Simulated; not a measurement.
## Molecular dynamics, with input and output: C5H8AlClO3

The run: molecular dynamics of C5H8AlClO3, SMILES CC1=CC(C)=[O+][Al-]([OH])([Cl])[O]1. Method and program: RKS BLYP/6-31G*.

The geometry comes from this level: PBE0-D4/def2-TZVP. Figures and captions count atoms from 1; the log counts them from 0 in places.

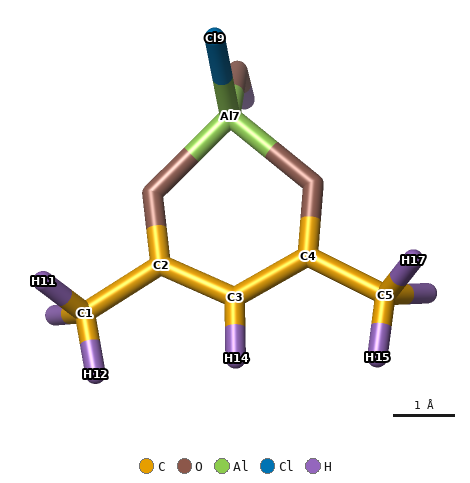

The starting structure (stick view, seen at a tilt; atoms are numbered from 1 in the order of the input). Sticks mark near contacts. Bond lengths as drawn: Al–Cl 2.11 Å, Al–O 1.69 to 1.81 Å, C–C 1.39 to 1.49 Å, C–H 1.08 to 1.09 Å, C–O 1.28 Å and H–O 0.95 Å.

**Input**
```yaml
crystal:
  periodic: [false, false, false]
  atoms:
    - {symbol: C, position_ang: [2.069800, -1.215318, -1.296243]}
    - {symbol: C, position_ang: [1.066448, -0.511257, -0.450348]}
    - {symbol: C, position_ang: [-0.208414, -0.229975, -0.940589]}
    - {symbol: C, position_ang: [-1.198023, 0.385163, -0.174400]}
    - {symbol: C, position_ang: [-2.559286, 0.617160, -0.732154]}
    - {symbol: O, position_ang: [-1.022078, 0.776652, 1.027517]}
    - {symbol: Al, position_ang: [0.555380, 0.820050, 1.916440]}
    - {symbol: O, position_ang: [0.476536, 0.143319, 3.465847]}
    - {symbol: Cl, position_ang: [1.320693, 2.782529, 1.820812]}
    - {symbol: O, position_ang: [1.456756, -0.204286, 0.725362]}
    - {symbol: H, position_ang: [2.938767, -0.564673, -1.424990]}
    - {symbol: H, position_ang: [1.672506, -1.491169, -2.270980]}
    - {symbol: H, position_ang: [2.416984, -2.108332, -0.771158]}
    - {symbol: H, position_ang: [-0.449553, -0.528385, -1.950096]}
    - {symbol: H, position_ang: [-2.668423, 0.224392, -1.741094]}
    - {symbol: H, position_ang: [-3.299404, 0.157268, -0.072999]}
    - {symbol: H, position_ang: [-2.759426, 1.691925, -0.733395]}
    - {symbol: H, position_ang: [0.153138, -0.733761, 3.654268]}
basis:
  gaussian: {orbitals: "6-31G*"}
hamiltonian: {xc: {name: BLYP}}
md: {timestep: 1 fs, n_steps: 30, ensemble: nvt_nose_hoover, temperature: 500, initial_velocities: maxwell_boltzmann, seed: 327}
```

Run on 4 CPU threads, shared host.

Command:
```bash
dft run in.yaml --threads 4 --pin off --events-out ev --progress --plain --max-ram 66560MiB --backend cpu
```

**Log**
```
Functional definition: BLYP
  name "BLYP"
  cite "Becke, Phys. Rev. A 38, 3098 (1988) doi:10.1103/PhysRevA.38.3098"
  cite "Lee, Yang & Parr, Phys. Rev. B 37, 785 (1988) doi:10.1103/PhysRevB.37.785"
  parameter beta = 0.0042
  parameter a = 0.04918
  parameter b = 0.132
  parameter c = 0.2533
  parameter d = 0.349
  exchange = b88_x(beta = beta)
  correlation = lyp_c(a = a, b = b, c = c, d = d)
2011 factors; their error is unknown
mean field evaluation 1: about -30556.2736 eV, gradient 1.1e2 eV
mean field evaluation 2: about -30487.8036 eV, gradient 2.0e2 eV
mean field evaluation 4: about -30577.5105 eV, gradient 8.1e0 eV
mean field evaluation 8: about -30577.6678 eV, gradient 1.8e-1 eV
mean field evaluation 16: about -30577.5440 eV, gradient 9.0e-4 eV
mean field -30577.54400272 eV, -1123.7040158961 hartree, gradient 1.8e-5 eV, S^2 0.000000; 0 other end points of the search recorded, 0 dependent functions left out
the calculation of the forces begins
reference -30577.54441681 eV, -1123.7040311138 hartree; 46, 46 occupied and 128, 128 virtual orbitals, 2011 factors
md step     0: t =     0.00 fs  T =   500.0 K  F+E_penalty+E_count = -30577.54400272 eV  E_kin = 1.034080 eV  conserved = -30576.50992272 eV  (33 SCF iters)
these checks for a lower state are left out or cut short: starts, cluster_reference, orbital_swaps, neighbouring_geometries, increment
2011 factors; their error is unknown
mean field -30577.44215355 eV, -1123.7002730083 hartree, gradient 1.4e-5 eV, S^2 0.000000; 0 other end points of the search recorded, 0 dependent functions left out
the calculation of the forces begins
reference -30577.44256679 eV, -1123.7002881945 hartree; 46, 46 occupied and 128, 128 virtual orbitals, 2011 factors
md step     1: t =     1.00 fs  T =   452.8 K  F+E_penalty+E_count = -30577.44215355 eV  E_kin = 0.936497 eV  conserved = -30576.50565888 eV  (34 SCF iters)
[... from here on the SCF iterations and repeated set-up lines of each step are left out, up to the last step ...]
md step     2: t =     2.00 fs  T =   366.4 K  F+E_penalty+E_count = -30577.25513482 eV  E_kin = 0.757803 eV  conserved = -30576.49735257 eV  (34 SCF iters)
md step     3: t =     3.00 fs  T =   293.6 K  F+E_penalty+E_count = -30577.10273091 eV  E_kin = 0.607131 eV  conserved = -30576.49567144 eV  (34 SCF iters)
md step     4: t =     4.00 fs  T =   249.5 K  F+E_penalty+E_count = -30577.01498575 eV  E_kin = 0.516074 eV  conserved = -30576.49907050 eV  (34 SCF iters)
md step     5: t =     5.00 fs  T =   214.1 K  F+E_penalty+E_count = -30576.94370775 eV  E_kin = 0.442843 eV  conserved = -30576.50114580 eV  (34 SCF iters)
md step     6: t =     6.00 fs  T =   174.0 K  F+E_penalty+E_count = -30576.85787342 eV  E_kin = 0.359801 eV  conserved = -30576.49850177 eV  (34 SCF iters)
md step     7: t =     7.00 fs  T =   148.8 K  F+E_penalty+E_count = -30576.80011567 eV  E_kin = 0.307834 eV  conserved = -30576.49287710 eV  (34 SCF iters)
md step     8: t =     8.00 fs  T =   173.4 K  F+E_penalty+E_count = -30576.85114211 eV  E_kin = 0.358628 eV  conserved = -30576.49332346 eV  (34 SCF iters)
md step     9: t =     9.00 fs  T =   244.4 K  F+E_penalty+E_count = -30577.00428168 eV  E_kin = 0.505398 eV  conserved = -30576.50002765 eV  (34 SCF iters)
md step    10: t =    10.00 fs  T =   317.5 K  F+E_penalty+E_count = -30577.16008903 eV  E_kin = 0.656633 eV  conserved = -30576.50510813 eV  (34 SCF iters)
md step    11: t =    11.00 fs  T =   356.1 K  F+E_penalty+E_count = -30577.23909799 eV  E_kin = 0.736400 eV  conserved = -30576.50501063 eV  (33 SCF iters)
md step    12: t =    12.00 fs  T =   359.4 K  F+E_penalty+E_count = -30577.24131525 eV  E_kin = 0.743291 eV  conserved = -30576.50108260 eV  (33 SCF iters)
md step    13: t =    13.00 fs  T =   351.7 K  F+E_penalty+E_count = -30577.22259703 eV  E_kin = 0.727274 eV  conserved = -30576.49916477 eV  (34 SCF iters)
md step    14: t =    14.00 fs  T =   344.6 K  F+E_penalty+E_count = -30577.20974653 eV  E_kin = 0.712618 eV  conserved = -30576.50178113 eV  (34 SCF iters)
md step    15: t =    15.00 fs  T =   325.8 K  F+E_penalty+E_count = -30577.17034232 eV  E_kin = 0.673820 eV  conserved = -30576.50199962 eV  (34 SCF iters)
md step    16: t =    16.00 fs  T =   295.4 K  F+E_penalty+E_count = -30577.10304542 eV  E_kin = 0.611030 eV  conserved = -30576.49830386 eV  (34 SCF iters)
md step    17: t =    17.00 fs  T =   272.6 K  F+E_penalty+E_count = -30577.05484002 eV  E_kin = 0.563690 eV  conserved = -30576.49822889 eV  (35 SCF iters)
md step    18: t =    18.00 fs  T =   261.0 K  F+E_penalty+E_count = -30577.03066191 eV  E_kin = 0.539716 eV  conserved = -30576.49881820 eV  (35 SCF iters)
md step    19: t =    19.00 fs  T =   259.2 K  F+E_penalty+E_count = -30577.02419946 eV  E_kin = 0.536001 eV  conserved = -30576.49689708 eV  (57 SCF iters)
md step    20: t =    20.00 fs  T =   276.5 K  F+E_penalty+E_count = -30577.05917630 eV  E_kin = 0.571766 eV  conserved = -30576.49701394 eV  (35 SCF iters)
md step    21: t =    21.00 fs  T =   310.5 K  F+E_penalty+E_count = -30577.13208188 eV  E_kin = 0.642120 eV  conserved = -30576.50061389 eV  (35 SCF iters)
md step    22: t =    22.00 fs  T =   337.6 K  F+E_penalty+E_count = -30577.19025276 eV  E_kin = 0.698281 eV  conserved = -30576.50383501 eV  (35 SCF iters)
md step    23: t =    23.00 fs  T =   336.7 K  F+E_penalty+E_count = -30577.18621102 eV  E_kin = 0.696292 eV  conserved = -30576.50308947 eV  (34 SCF iters)
md step    24: t =    24.00 fs  T =   313.2 K  F+E_penalty+E_count = -30577.13203967 eV  E_kin = 0.647659 eV  conserved = -30576.49885825 eV  (34 SCF iters)
md step    25: t =    25.00 fs  T =   294.2 K  F+E_penalty+E_count = -30577.08965295 eV  E_kin = 0.608483 eV  conserved = -30576.49691824 eV  (34 SCF iters)
md step    26: t =    26.00 fs  T =   291.5 K  F+E_penalty+E_count = -30577.08605465 eV  E_kin = 0.602860 eV  conserved = -30576.50022114 eV  (34 SCF iters)
md step    27: t =    27.00 fs  T =   286.7 K  F+E_penalty+E_count = -30577.07632637 eV  E_kin = 0.593034 eV  conserved = -30576.50163292 eV  (35 SCF iters)
md step    28: t =    28.00 fs  T =   269.8 K  F+E_penalty+E_count = -30577.03721890 eV  E_kin = 0.558060 eV  conserved = -30576.49881733 eV  (34 SCF iters)
md step    29: t =    29.00 fs  T =   257.4 K  F+E_penalty+E_count = -30577.00729999 eV  E_kin = 0.532443 eV  conserved = -30576.49581596 eV  (34 SCF iters)
these checks for a lower state are left out or cut short: starts, cluster_reference, orbital_swaps, neighbouring_geometries, increment
2011 factors; their error is unknown
mean field -30577.03212619 eV, -1123.6852047809 hartree, gradient 2.3e-5 eV, S^2 0.000000; 0 other end points of the search recorded, 0 dependent functions left out
the calculation of the forces begins
reference -30577.03255093 eV, -1123.6852203895 hartree; 46, 46 occupied and 128, 128 virtual orbitals, 2011 factors
2011 factors; their error is unknown
mean field evaluation 288: about -30577.0321 eV, gradient 4.9e-5 eV
mean field -30577.03212619 eV, -1123.6852047809 hartree, gradient 3.7e-5 eV, S^2 0.000000; 1 other end points of the search recorded, 0 dependent functions left out
the calculation of the forces begins
reference -30577.03255093 eV, -1123.6852203895 hartree; 46, 46 occupied and 128, 128 virtual orbitals, 2011 factors
md step    30: t =    30.00 fs  T =   270.2 K  F+E_penalty+E_count = -30577.03212619 eV  E_kin = 0.558769 eV  conserved = -30576.49567338 eV  (36 SCF iters)
```

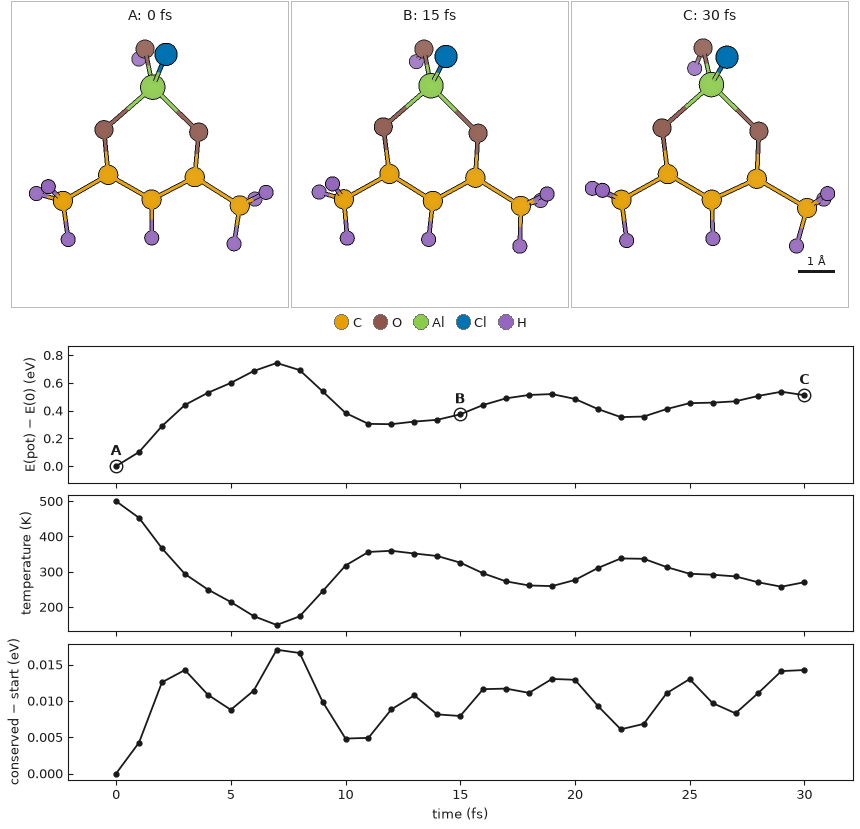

Frames of the molecular dynamics (ball-and-stick, seen at a tilt) above the curves, on which the letters mark them. The trajectory kept here has 31 frames over 30 fs. The temperature starts at 500 K, ranges from 149 to 500 K and averages 291 K over the second half. The potential energy ends 0.512 eV above its first value. The conserved quantity stays within 0.017 eV. After an unweighted best fit of the last frame on the first, the root-mean-square displacement is 0.15 Å, and H18 has moved furthest (0.25 Å).

```
Total energy: -30577.03255093 eV, -1123.6852203895 hartree
Atom 0 at     2.107105    -1.245352    -1.253122 Å, force     1.111648    -0.957750    -1.657004 eV/Å
Atom 1 at     1.098879    -0.491284    -0.441038 Å, force     0.282595    -0.015702    -0.316482 eV/Å
Atom 2 at    -0.206059    -0.234602    -0.942374 Å, force    -1.054452     0.399057     0.008190 eV/Å
Atom 3 at    -1.264366     0.376616    -0.202135 Å, force     0.440383     0.767867     1.760362 eV/Å
Atom 4 at    -2.696569     0.777133    -0.843193 Å, force     3.664718    -0.566543     0.281052 eV/Å
Atom 5 at    -1.068736     0.691539     1.110034 Å, force    -0.612432    -0.344873    -2.129468 eV/Å
Atom 6 at     0.584774     0.782919     2.008423 Å, force    -0.278824     0.748292    -1.273142 eV/Å
Atom 7 at     0.487010     0.042549     3.547780 Å, force    -0.411221    -1.729753     0.158278 eV/Å
Atom 8 at     1.303646     2.811559     1.726523 Å, force    -0.106024    -0.219013     0.325660 eV/Å
Atom 9 at     1.566978    -0.133961     0.715303 Å, force    -0.497742     0.028333     0.668820 eV/Å
Atom 10 at     3.053614    -0.691916    -1.511926 Å, force    -0.754628     0.386180     0.391366 eV/Å
Atom 11 at     1.699480    -1.545737    -2.282742 Å, force     0.364239    -0.163835     1.360559 eV/Å
Atom 12 at     2.569670    -2.100100    -0.652284 Å, force    -0.983649     0.465039    -0.664351 eV/Å
Atom 13 at    -0.460539    -0.501563    -1.977537 Å, force     0.347053    -0.098966     0.201821 eV/Å
Atom 14 at    -2.703676     0.284570    -1.829325 Å, force    -0.523601     0.319912     0.048289 eV/Å
Atom 15 at    -3.420711     0.420098    -0.156860 Å, force    -1.248427    -0.421812     0.645811 eV/Å
Atom 16 at    -2.697014     1.876723    -0.881347 Å, force    -0.212420    -0.025949    -0.220809 eV/Å
Atom 17 at     0.168679    -0.917030     3.435044 Å, force     0.472785     1.429517     0.411048 eV/Å
Dipole moment:    -0.463990    -0.946292    -1.104480 e Å
```

**Trajectory as extended XYZ (Å, eV, eV/Å), 6 of the 31 frames kept, from step=0 to step=30**
```
18
Properties=species:S:1:pos:R:3:forces:R:3 step=0 time_fs=0.0 energy=-30577.54400 temperature=500.0
C     2.0698   -1.2153   -1.2962    0.2091  -0.1388  -0.1537
C     1.0664   -0.5113   -0.4503   -0.2166  -0.3042  -0.9705
C    -0.2084   -0.2300   -0.9406   -0.0833  -0.0907  -0.3860
C    -1.1980    0.3852   -0.1744   -0.2553  -0.2935  -0.9657
C    -2.5593    0.6172   -0.7322   -0.2744   0.0545  -0.0959
O    -1.0221    0.7767    1.0275   -0.3414   0.5596   1.3105
Al    0.5554    0.8200    1.9164    0.0842   0.1728   0.1262
O     0.4765    0.1433    3.4658    0.3079   0.5856   0.6326
Cl    1.3207    2.7825    1.8208    0.2115   0.5328   0.0084
O     1.4568   -0.2043    0.7254    0.8913   0.0697   1.1592
H     2.9388   -0.5647   -1.4250    0.3237   0.1634  -0.0889
H     1.6725   -1.4912   -2.2710   -0.0838  -0.1166  -0.3395
H     2.4170   -2.1083   -0.7712    0.1602  -0.3190   0.1178
H    -0.4496   -0.5284   -1.9501   -0.0775  -0.0959  -0.3241
H    -2.6684    0.2244   -1.7411   -0.0903  -0.1143  -0.3371
H    -3.2994    0.1573   -0.0730   -0.3030  -0.1339   0.1742
H    -2.7594    1.6919   -0.7334   -0.1367   0.3442  -0.0336
H     0.1531   -0.7338    3.6543   -0.3256  -0.8756   0.1661
18
Properties=species:S:1:pos:R:3:forces:R:3 step=6 time_fs=6.0 energy=-30576.85787 temperature=174.0
C     2.0312   -1.2006   -1.2594    1.8592  -0.7161  -1.2753
C     1.0302   -0.4879   -0.4278    1.8530  -0.7359  -0.7387
C    -0.2052   -0.2224   -0.9088   -1.9135  -0.2865  -2.9800
C    -1.2311    0.3898   -0.2242    1.6907  -0.2242   2.8868
C    -2.5484    0.6375   -0.7221   -0.4220   0.2465  -1.7185
O    -1.0329    0.7362    1.0089   -0.0065   0.7102   1.1963
Al    0.5923    0.8328    1.9204   -1.1298  -0.8499   0.4564
O     0.4733    0.1153    3.4730    0.4178   1.0084   0.1560
Cl    1.3096    2.7646    1.8005    0.4456   1.2335   0.0321
O     1.4707   -0.1759    0.7279    0.8687   0.1001   1.3749
H     2.9734   -0.6056   -1.4147   -0.6714   0.3030   0.1900
H     1.7006   -1.4488   -2.3151    0.0817  -0.2695   1.1527
H     2.4936   -2.0483   -0.6700   -0.8345   0.1070  -0.6498
H    -0.4630   -0.5336   -1.9386    0.4174  -0.0058   0.3288
H    -2.4457    0.1909   -1.7449   -1.4613   0.5622   0.2553
H    -3.2941    0.1879   -0.0444   -0.1709   0.1189  -0.3951
H    -2.6019    1.7529   -0.7144   -0.6971  -0.4071  -0.3478
H     0.1661   -0.7651    3.6680   -0.3273  -0.8948   0.0759
18
Properties=species:S:1:pos:R:3:forces:R:3 step=12 time_fs=12.0 energy=-30577.24131 temperature=359.4
C     2.0359   -1.1971   -1.2456    0.5370   0.3109   0.3469
C     1.0360   -0.4822   -0.4255    0.1678   0.0224   0.2388
C    -0.2398   -0.2221   -0.9428    1.4699  -0.4523  -0.1238
C    -1.2262    0.3877   -0.2069   -0.0788  -0.2301   0.6991
C    -2.5492    0.6643   -0.7504   -1.5195   0.0986  -0.2685
O    -1.0437    0.7112    1.0178    0.3224   0.8073   1.5932
Al    0.6153    0.8353    1.9300   -1.6330  -1.2225   0.8756
O     0.4735    0.0930    3.4884   -0.3540  -1.1786   0.3921
Cl    1.3026    2.7585    1.7806    0.5005   1.5501   0.0613
O     1.5023   -0.1468    0.7555    0.1645  -0.6263  -0.8894
H     2.8840   -0.5254   -1.3643    0.5431   0.1794  -0.1807
H     1.6927   -1.5205   -2.1955   -0.5371  -0.3090  -1.2618
H     2.3843   -2.0535   -0.6944    0.4225  -0.7371   0.4630
H    -0.3958   -0.5665   -1.9402   -0.3905  -0.1318  -0.8028
H    -2.6392    0.2803   -1.7612   -0.2426  -0.1973  -0.4799
H    -3.3660    0.2436   -0.1075    0.4403   0.3118  -0.2822
H    -2.6569    1.7551   -0.7938   -0.3152   0.2562   0.0657
H     0.1551   -0.8533    3.6474    0.5026   1.5485  -0.4465
18
Properties=species:S:1:pos:R:3:forces:R:3 step=18 time_fs=18.0 energy=-30577.03066 temperature=261.0
C     2.0606   -1.1997   -1.2381   -0.1905  -1.4721  -0.8411
C     1.0507   -0.4787   -0.4200   -0.3232  -0.1385  -0.2491
C    -0.2442   -0.2359   -0.9928    1.3064  -0.0999   1.2856
C    -1.2205    0.3790   -0.1710   -1.0396  -0.1078  -2.1718
C    -2.5863    0.6992   -0.8022   -0.9028   0.5983  -0.4190
O    -1.0485    0.7026    1.0587    0.0797   0.3543   0.4698
Al    0.6185    0.8231    1.9509   -1.2453  -0.6946   0.7965
O     0.4750    0.0720    3.5068    0.1947   0.4645  -0.0372
Cl    1.3004    2.7670    1.7611    0.3391   1.1865   0.1169
O     1.5377   -0.1298    0.7674   -0.5227  -0.7399  -1.5491
H     2.8843   -0.4503   -1.3623    0.0524  -1.0036  -0.2562
H     1.6115   -1.6118   -2.2149    0.7813   0.9493   0.9138
H     2.3427   -2.1496   -0.6724    0.3801   1.1383  -0.3772
H    -0.4116   -0.5909   -2.0343   -0.1458   0.4301   0.8220
H    -2.9007    0.3504   -1.8220    1.1643  -0.2585   0.4018
H    -3.3953    0.3397   -0.1808   -0.3803  -0.3421   0.8160
H    -2.7993    1.7902   -0.8559    0.5304  -0.0460   0.2815
H     0.1707   -0.8469    3.5576   -0.0782  -0.2183  -0.0033
18
Properties=species:S:1:pos:R:3:forces:R:3 step=24 time_fs=24.0 energy=-30577.13204 temperature=313.2
C     2.0818   -1.2262   -1.2430    0.0360   1.0759   0.5199
C     1.0613   -0.4794   -0.4215    1.1459  -0.4522  -0.7027
C    -0.2144   -0.2484   -0.9993   -0.8674   1.1217   2.7207
C    -1.2401    0.3690   -0.1844   -0.1172   0.6694  -0.0973
C    -2.6511    0.7448   -0.8498    0.2243  -0.6014   2.5628
O    -1.0526    0.7010    1.1064   -0.6114  -0.4381  -2.3012
Al    0.6058    0.8022    1.9810   -0.6035   0.1717  -0.2022
O     0.4794    0.0562    3.5249    0.4865   1.1263   0.2055
Cl    1.3015    2.7869    1.7428    0.1135   0.4670   0.2170
O     1.5622   -0.1281    0.7482   -0.9966  -0.3488  -0.6639
H     2.9573   -0.6091   -1.4420    0.3201   0.4699  -0.0083
H     1.6689   -1.5119   -2.1681   -0.5353  -0.7786  -1.5087
H     2.4528   -2.0556   -0.6794    0.2537  -1.0654   0.4991
H    -0.4853   -0.5289   -2.0052    0.2676  -0.2121  -0.3251
H    -2.8530    0.3163   -1.8400    0.3119  -0.0380   0.0209
H    -3.4389    0.3830   -0.1015    0.6538   0.1781  -0.8795
H    -2.7984    1.8418   -0.8417    0.3304  -0.0937  -0.1972
H     0.1817   -0.8461    3.4726   -0.4124  -1.2516   0.1400
18
Properties=species:S:1:pos:R:3:forces:R:3 step=30 time_fs=30.0 energy=-30577.03213 temperature=270.2
C     2.1071   -1.2454   -1.2531    1.1116  -0.9577  -1.6570
C     1.0989   -0.4913   -0.4410    0.2826  -0.0157  -0.3165
C    -0.2061   -0.2346   -0.9424   -1.0545   0.3991   0.0082
C    -1.2644    0.3766   -0.2021    0.4404   0.7679   1.7604
C    -2.6966    0.7771   -0.8432    3.6647  -0.5665   0.2811
O    -1.0687    0.6915    1.1100   -0.6124  -0.3449  -2.1295
Al    0.5848    0.7829    2.0084   -0.2788   0.7483  -1.2731
O     0.4870    0.0425    3.5478   -0.4112  -1.7298   0.1583
Cl    1.3036    2.8116    1.7265   -0.1060  -0.2190   0.3257
O     1.5670   -0.1340    0.7153   -0.4977   0.0283   0.6688
H     3.0536   -0.6919   -1.5119   -0.7546   0.3862   0.3914
H     1.6995   -1.5457   -2.2827    0.3642  -0.1638   1.3606
H     2.5697   -2.1001   -0.6523   -0.9836   0.4650  -0.6644
H    -0.4605   -0.5016   -1.9775    0.3471  -0.0990   0.2018
H    -2.7037    0.2846   -1.8293   -0.5236   0.3199   0.0483
H    -3.4207    0.4201   -0.1569   -1.2484  -0.4218   0.6458
H    -2.6970    1.8767   -0.8813   -0.2124  -0.0259  -0.2208
H     0.1687   -0.9170    3.4350    0.4728   1.4295   0.4110
```

**Results in brief**

```csv
quantity,value
outcome,finished
mean temperature over the second half,291 K
trajectory,"30 steps, 30 fs"
ensemble,nvt_nose_hoover
temperature in the input,500 K
time step,1 fs
potential energy (last step),−30577.0326 eV
SCF solution under orbital rotations (last step),stable
largest force (length of the vector) (last step),3.719 eV/Å
dipole moment (last step),7.33 D
wall time,79 s (CPU time 4.9 min)
peak memory,0.32 GiB
```

**Notes**

So short a trajectory is not equilibrated. The mean temperature stays far from the 500 K of the thermostat over the second half: the run isn't equilibrated.

Hardware: 4 threads of AMD EPYC 7R13. The machine was shared with other jobs. The program was a development build.
